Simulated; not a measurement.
```yaml
crystal:
  lattice:
    - [4.69650, 0.00000, 0.00000]
    - [-2.34825, 4.06729, 0.00000]
    - [0.00000, 0.00000, 5.17744]
  atoms:
    - { symbol: Ba, position: [0.66667, 0.33333, 0.00000] }
    - { symbol: Al, position: [0.00000, 0.00000, 0.50000] }
    - { symbol: Sn, position: [0.33333, 0.66667, 0.50000] }
```

Space group P-6m2. The cell comes from a database of computed structures, not from a measurement.

All numbers below come from an electronic-structure code, DFT PBEsol, scalar-relativistic, plane waves, PAW.

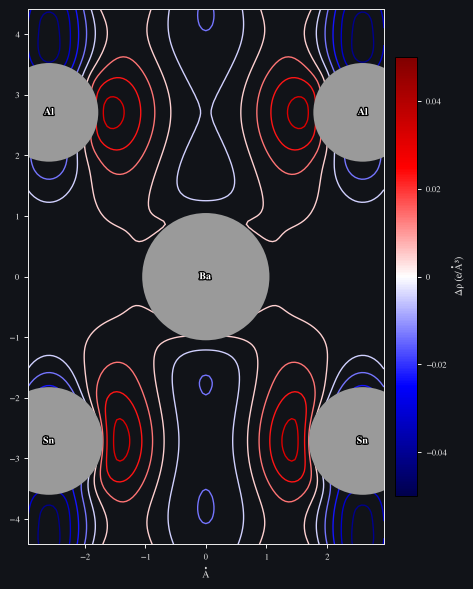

BaAlSn. Density of the crystal less the densities of its Ba sublattice and of the rest (Al and Sn), each computed alone with the atoms in place (the rest without spin, the Ba sublattice without): a map on the (110) plane of the conventional cell, with grey discs over the atomic cores. Cores are masked to 1.0 Å (Ba), 0.8 Å (Al) and 0.9 Å (Sn).

Core electrons are frozen (PAW), so the fields are smoothed inside the atomic spheres.

Which way does charge flow, and where does it go?

Answer. Over the whole cell, outside the masked cores, the largest gain, 0.03 e/Å³, lies 1.1 Å from an aluminium nucleus, and the largest loss, 0.04 e/Å³, lies 1.3 Å from an aluminium nucleus and 1.5 Å from a tin one.
- About 0.4 e is rearranged for each Ba atom.
- By Bader's partition Ba carries +1.12 e, so it gives electrons to the rest. Among metals such charges hang on how the charge between the atoms is shared out.

What is E(crystal) − E(Ba sublattice) − E(rest) for each Ba atom?

Answer. E(crystal) − E(Ba sublattice) − E(rest) is −3.7 eV for each Ba atom (negative: bound). The references are the frozen sublattices, not the elements, so this isn't a formation energy. A moment in a sublattice run without spin would make it less negative.

Timing: 3 timed runs behind this needed 15 s to 1.9 min of wall time each, on one thread of AMD EPYC 7571. Launch command: `dft run input.yaml --threads 1 --pin off --max-ram 2560MiB --backend cpu --events-out ev --progress --plain --runs-dir out`. The hosts were shared, so the times are rough. The program was a development build.
